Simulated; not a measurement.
# The crystal structure of AlNb₃

AlNb₃ in the cubic space group Pm3̄n; a = 5.226 Å. Cell and atoms were relaxed with RPBE.

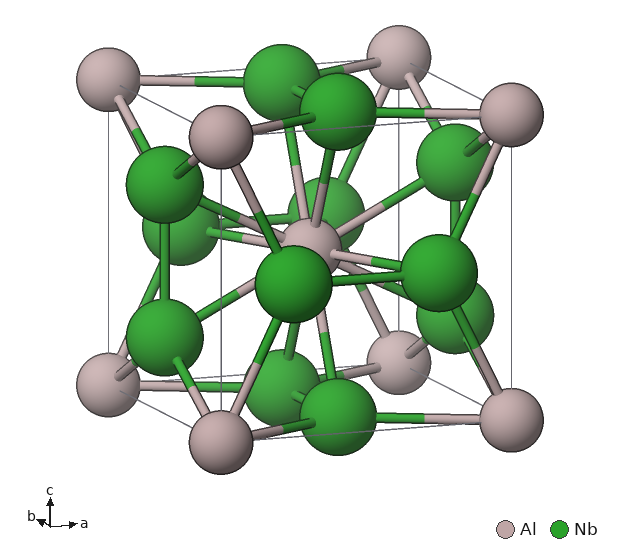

Thin lines mark the conventional cell.

Each Al has twelve Nb neighbours, 2.92 Å away, at the corners of a distorted icosahedron. Each Nb has two Nb neighbours, 2.61 Å away, in a straight line.

The conventional cell holds 2 formula units in 142.8 Å³, which makes a density of 7.11 g/cm³.

Cost of the run (cell relaxation, RPBE, Nb3Al, 8 atoms, k-mesh 6×6×6, cutoff 420 eV): 6.3 s of wall time on 8 threads of Arm Neoverse V2, shared host.
